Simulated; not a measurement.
## C₂H₈OSn: molecular dynamics (part 1 of 2)

The run: molecular dynamics of C₂H₈OSn, SMILES [CH3][SnH]([CH3])[OH]. Method and program: RKS BLYP/def2-SVP.

The geometry comes from this level: PBE0-D4/def2-TZVP. Figures and captions count atoms from 1; the log counts them from 0 in places.

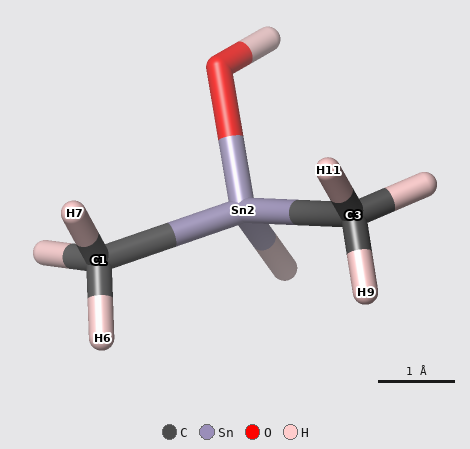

**Figure 1.** The input geometry (stick view, seen at a tilt; atoms are numbered from 1 in the order of the input). Sticks mark near contacts.

### Summary

| quantity | value |
| --- | --- |
| outcome | finished |
| mean temperature over the second half | 201 K |
| trajectory | 50 steps, 50 fs |
| ensemble | nvt_nose_hoover |
| temperature in the input | 300 K |
| time step | 1 fs |
| potential energy (last step) | −10075.8400 eV |
| SCF solution under orbital rotations (last step) | stable |
| largest force (length of the vector) (last step) | 2.575 eV/Å |
| dipole moment (last step) | 1.82 D |
| hardware | 4 threads of Arm Neoverse V1, 23 GiB of memory available, shared host |
| wall time | 60 s (CPU time 3.7 min) |
| peak memory | 0.15 GiB |

### Notes

So short a trajectory is not equilibrated. The temperature stays far from the 300 K of the thermostat over the second half: the run isn't equilibrated.

### The input
```yaml
crystal:
  periodic: [false, false, false]
  atoms:
    - {symbol: C, position_ang: [-0.737274, 1.161640, -1.330250]}
    - {symbol: Sn, position_ang: [-0.473899, -0.166589, 0.310733]}
    - {symbol: C, position_ang: [1.517356, -0.173758, 1.086467]}
    - {symbol: O, position_ang: [-0.798933, -1.938099, -0.509576]}
    - {symbol: H, position_ang: [-1.759612, 1.088486, -1.700521]}
    - {symbol: H, position_ang: [-0.537727, 2.191227, -1.030951]}
    - {symbol: H, position_ang: [-0.050050, 0.883420, -2.129727]}
    - {symbol: H, position_ang: [-1.637802, 0.046649, 1.558193]}
    - {symbol: H, position_ang: [1.775755, 0.808435, 1.485241]}
    - {symbol: H, position_ang: [1.607029, -0.911899, 1.883811]}
    - {symbol: H, position_ang: [2.214528, -0.428400, 0.287764]}
    - {symbol: H, position_ang: [-1.042470, -2.616313, 0.122915]}
basis:
  gaussian: {orbitals: def2-SVP}
hamiltonian: {xc: {name: BLYP}}
md: {timestep: 1 fs, n_steps: 50, ensemble: nvt_nose_hoover, temperature: 300, initial_velocities: maxwell_boltzmann, seed: 785}
```

Launched with:
```bash
dft run in.yaml --threads 4 --pin off --events-out ev --progress --plain --max-ram 10444MiB
```

### The program's output
```
Functional definition: BLYP
  name "BLYP"
  cite "Becke, Phys. Rev. A 38, 3098 (1988) doi:10.1103/PhysRevA.38.3098"
  cite "Lee, Yang & Parr, Phys. Rev. B 37, 785 (1988) doi:10.1103/PhysRevB.37.785"
  parameter beta = 0.0042
  parameter a = 0.04918
  parameter b = 0.132
  parameter c = 0.2533
  parameter d = 0.349
  exchange = b88_x(beta = beta)
  correlation = lyp_c(a = a, b = b, c = c, d = d)
1214 factors; their error is unknown
mean field evaluation 1: about -10054.8600 eV, gradient 9.7e1 eV
mean field evaluation 2: about -9972.7672 eV, gradient 2.0e2 eV
mean field evaluation 4: about -10075.4582 eV, gradient 1.6e1 eV
mean field evaluation 8: about -10076.0412 eV, gradient 1.6e-1 eV
mean field evaluation 16: about -10076.0067 eV, gradient 2.0e-4 eV
mean field -10076.00667957 eV, -370.2864157117 hartree, gradient 5.3e-5 eV, S^2 0.000000; 0 other end points of the search recorded, 0 dependent functions left out
the calculation of the forces begins
reference -10076.00703439 eV, -370.2864287511 hartree; 25, 25 occupied and 83, 83 virtual orbitals, 1214 factors
md step     0: t =     0.00 fs  T =   300.0 K  F+E_penalty+E_count = -10076.00667957 eV  E_kin = 0.387780 eV  conserved = -10075.61889958 eV  (28 SCF iters)
these checks for a lower state are left out or cut short: starts, cluster_reference, orbital_swaps, neighbouring_geometries, increment
1214 factors; their error is unknown
mean field -10075.99740490 eV, -370.2860748738 hartree, gradient 2.0e-5 eV, S^2 0.000000; 0 other end points of the search recorded, 0 dependent functions left out
the calculation of the forces begins
reference -10075.99776131 eV, -370.2860879717 hartree; 25, 25 occupied and 83, 83 virtual orbitals, 1214 factors
md step     1: t =     1.00 fs  T =   293.9 K  F+E_penalty+E_count = -10075.99740490 eV  E_kin = 0.379868 eV  conserved = -10075.61753695 eV  (30 SCF iters)
[... from here on the SCF iterations and repeated set-up lines of each step are left out, up to the last step ...]
md step     2: t =     2.00 fs  T =   270.9 K  F+E_penalty+E_count = -10075.96515020 eV  E_kin = 0.350135 eV  conserved = -10075.61501721 eV  (30 SCF iters)
md step     3: t =     3.00 fs  T =   254.9 K  F+E_penalty+E_count = -10075.94481190 eV  E_kin = 0.329531 eV  conserved = -10075.61529156 eV  (29 SCF iters)
md step     4: t =     4.00 fs  T =   245.5 K  F+E_penalty+E_count = -10075.93407561 eV  E_kin = 0.317357 eV  conserved = -10075.61674702 eV  (31 SCF iters)
md step     5: t =     5.00 fs  T =   227.9 K  F+E_penalty+E_count = -10075.91140698 eV  E_kin = 0.294587 eV  conserved = -10075.61687563 eV  (31 SCF iters)
md step     6: t =     6.00 fs  T =   199.7 K  F+E_penalty+E_count = -10075.87347068 eV  E_kin = 0.258166 eV  conserved = -10075.61539899 eV  (31 SCF iters)
md step     7: t =     7.00 fs  T =   177.8 K  F+E_penalty+E_count = -10075.84293701 eV  E_kin = 0.229825 eV  conserved = -10075.61325697 eV  (30 SCF iters)
md step     8: t =     8.00 fs  T =   184.4 K  F+E_penalty+E_count = -10075.85139482 eV  E_kin = 0.238380 eV  conserved = -10075.61322630 eV  (31 SCF iters)
md step     9: t =     9.00 fs  T =   218.4 K  F+E_penalty+E_count = -10075.89823506 eV  E_kin = 0.282288 eV  conserved = -10075.61625345 eV  (30 SCF iters)
md step    10: t =    10.00 fs  T =   248.0 K  F+E_penalty+E_count = -10075.93908145 eV  E_kin = 0.320609 eV  conserved = -10075.61890421 eV  (30 SCF iters)
md step    11: t =    11.00 fs  T =   245.9 K  F+E_penalty+E_count = -10075.93538724 eV  E_kin = 0.317810 eV  conserved = -10075.61815357 eV  (30 SCF iters)
md step    12: t =    12.00 fs  T =   220.6 K  F+E_penalty+E_count = -10075.89942623 eV  E_kin = 0.285185 eV  conserved = -10075.61496611 eV  (30 SCF iters)
md step    13: t =    13.00 fs  T =   204.1 K  F+E_penalty+E_count = -10075.87707540 eV  E_kin = 0.263793 eV  conserved = -10075.61415717 eV  (29 SCF iters)
md step    14: t =    14.00 fs  T =   204.0 K  F+E_penalty+E_count = -10075.87966232 eV  E_kin = 0.263754 eV  conserved = -10075.61694346 eV  (31 SCF iters)
md step    15: t =    15.00 fs  T =   194.8 K  F+E_penalty+E_count = -10075.86873887 eV  E_kin = 0.251757 eV  conserved = -10075.61819075 eV  (31 SCF iters)
md step    16: t =    16.00 fs  T =   164.2 K  F+E_penalty+E_count = -10075.82644622 eV  E_kin = 0.212297 eV  conserved = -10075.61553140 eV  (31 SCF iters)
md step    17: t =    17.00 fs  T =   137.3 K  F+E_penalty+E_count = -10075.78909634 eV  E_kin = 0.177473 eV  conserved = -10075.61316820 eV  (31 SCF iters)
md step    18: t =    18.00 fs  T =   138.4 K  F+E_penalty+E_count = -10075.79099563 eV  E_kin = 0.178945 eV  conserved = -10075.61376447 eV  (29 SCF iters)
md step    19: t =    19.00 fs  T =   164.2 K  F+E_penalty+E_count = -10075.82544218 eV  E_kin = 0.212201 eV  conserved = -10075.61516168 eV  (31 SCF iters)
md step    20: t =    20.00 fs  T =   198.1 K  F+E_penalty+E_count = -10075.87028259 eV  E_kin = 0.256057 eV  conserved = -10075.61641393 eV  (31 SCF iters)
md step    21: t =    21.00 fs  T =   224.0 K  F+E_penalty+E_count = -10075.90471808 eV  E_kin = 0.289604 eV  conserved = -10075.61763487 eV  (31 SCF iters)
md step    22: t =    22.00 fs  T =   230.1 K  F+E_penalty+E_count = -10075.91190153 eV  E_kin = 0.297420 eV  conserved = -10075.61737575 eV  (31 SCF iters)
md step    23: t =    23.00 fs  T =   220.5 K  F+E_penalty+E_count = -10075.89731945 eV  E_kin = 0.284984 eV  conserved = -10075.61561438 eV  (30 SCF iters)
md step    24: t =    24.00 fs  T =   212.5 K  F+E_penalty+E_count = -10075.88613807 eV  E_kin = 0.274678 eV  conserved = -10075.61512508 eV  (31 SCF iters)
md step    25: t =    25.00 fs  T =   212.3 K  F+E_penalty+E_count = -10075.88649106 eV  E_kin = 0.274360 eV  conserved = -10075.61619058 eV  (31 SCF iters)
md step    26: t =    26.00 fs  T =   209.6 K  F+E_penalty+E_count = -10075.88351245 eV  E_kin = 0.270928 eV  conserved = -10075.61705324 eV  (30 SCF iters)
md step    27: t =    27.00 fs  T =   193.9 K  F+E_penalty+E_count = -10075.86263841 eV  E_kin = 0.250608 eV  conserved = -10075.61690804 eV  (31 SCF iters)
md step    28: t =    28.00 fs  T =   166.5 K  F+E_penalty+E_count = -10075.82518881 eV  E_kin = 0.215217 eV  conserved = -10075.61523167 eV  (31 SCF iters)
md step    29: t =    29.00 fs  T =   145.1 K  F+E_penalty+E_count = -10075.79536640 eV  E_kin = 0.187594 eV  conserved = -10075.61338143 eV  (30 SCF iters)
md step    30: t =    30.00 fs  T =   149.3 K  F+E_penalty+E_count = -10075.80040309 eV  E_kin = 0.192967 eV  conserved = -10075.61339590 eV  (31 SCF iters)
md step    31: t =    31.00 fs  T =   178.1 K  F+E_penalty+E_count = -10075.83964534 eV  E_kin = 0.230195 eV  conserved = -10075.61582189 eV  (30 SCF iters)
md step    32: t =    32.00 fs  T =   205.0 K  F+E_penalty+E_count = -10075.87675495 eV  E_kin = 0.265007 eV  conserved = -10075.61862369 eV  (30 SCF iters)
md step    33: t =    33.00 fs  T =   203.2 K  F+E_penalty+E_count = -10075.87299057 eV  E_kin = 0.262623 eV  conserved = -10075.61779855 eV  (31 SCF iters)
md step    34: t =    34.00 fs  T =   184.2 K  F+E_penalty+E_count = -10075.84369291 eV  E_kin = 0.238151 eV  conserved = -10075.61351760 eV  (31 SCF iters)
md step    35: t =    35.00 fs  T =   189.5 K  F+E_penalty+E_count = -10075.84935570 eV  E_kin = 0.244979 eV  conserved = -10075.61289769 eV  (30 SCF iters)
md step    36: t =    36.00 fs  T =   224.3 K  F+E_penalty+E_count = -10075.89807269 eV  E_kin = 0.289902 eV  conserved = -10075.61731757 eV  (30 SCF iters)
md step    37: t =    37.00 fs  T =   245.9 K  F+E_penalty+E_count = -10075.92744975 eV  E_kin = 0.317824 eV  conserved = -10075.61950131 eV  (29 SCF iters)
md step    38: t =    38.00 fs  T =   229.1 K  F+E_penalty+E_count = -10075.90268264 eV  E_kin = 0.296162 eV  conserved = -10075.61714764 eV  (29 SCF iters)
md step    39: t =    39.00 fs  T =   195.2 K  F+E_penalty+E_count = -10075.85498920 eV  E_kin = 0.252313 eV  conserved = -10075.61398823 eV  (30 SCF iters)
md step    40: t =    40.00 fs  T =   177.8 K  F+E_penalty+E_count = -10075.83096736 eV  E_kin = 0.229760 eV  conserved = -10075.61314148 eV  (30 SCF iters)
md step    41: t =    41.00 fs  T =   186.9 K  F+E_penalty+E_count = -10075.84382450 eV  E_kin = 0.241535 eV  conserved = -10075.61485263 eV  (29 SCF iters)
md step    42: t =    42.00 fs  T =   204.8 K  F+E_penalty+E_count = -10075.86848142 eV  E_kin = 0.264740 eV  conserved = -10075.61700191 eV  (30 SCF iters)
md step    43: t =    43.00 fs  T =   209.8 K  F+E_penalty+E_count = -10075.87426909 eV  E_kin = 0.271169 eV  conserved = -10075.61711776 eV  (31 SCF iters)
md step    44: t =    44.00 fs  T =   201.2 K  F+E_penalty+E_count = -10075.86073031 eV  E_kin = 0.260104 eV  conserved = -10075.61541455 eV  (31 SCF iters)
md step    45: t =    45.00 fs  T =   197.9 K  F+E_penalty+E_count = -10075.85420015 eV  E_kin = 0.255741 eV  conserved = -10075.61401508 eV  (31 SCF iters)
md step    46: t =    46.00 fs  T =   213.9 K  F+E_penalty+E_count = -10075.87499521 eV  E_kin = 0.276485 eV  conserved = -10075.61487926 eV  (30 SCF iters)
md step    47: t =    47.00 fs  T =   239.3 K  F+E_penalty+E_count = -10075.90936649 eV  E_kin = 0.309282 eV  conserved = -10075.61736896 eV  (31 SCF iters)
md step    48: t =    48.00 fs  T =   248.0 K  F+E_penalty+E_count = -10075.92055537 eV  E_kin = 0.320517 eV  conserved = -10075.61832302 eV  (30 SCF iters)
md step    49: t =    49.00 fs  T =   227.7 K  F+E_penalty+E_count = -10075.89224354 eV  E_kin = 0.294377 eV  conserved = -10075.61714355 eV  (28 SCF iters)
these checks for a lower state are left out or cut short: starts, cluster_reference, orbital_swaps, neighbouring_geometries, increment
1214 factors; their error is unknown
mean field -10075.83965527 eV, -370.2802776818 hartree, gradient 2.6e-5 eV, S^2 0.000000; 0 other end points of the search recorded, 0 dependent functions left out
the calculation of the forces begins
reference -10075.84001565 eV, -370.2802909257 hartree; 25, 25 occupied and 83, 83 virtual orbitals, 1214 factors
1214 factors; their error is unknown
mean field evaluation 416: about -10075.7764 eV, gradient 4.7e0 eV
mean field -10075.83965527 eV, -370.2802776818 hartree, gradient 2.5e-5 eV, S^2 0.000000; 1 other end points of the search recorded, 0 dependent functions left out
the calculation of the forces begins
reference -10075.84001565 eV, -370.2802909257 hartree; 25, 25 occupied and 83, 83 virtual orbitals, 1214 factors
md step    50: t =    50.00 fs  T =   189.0 K  F+E_penalty+E_count = -10075.83965527 eV  E_kin = 0.244327 eV  conserved = -10075.61549201 eV  (28 SCF iters)
```
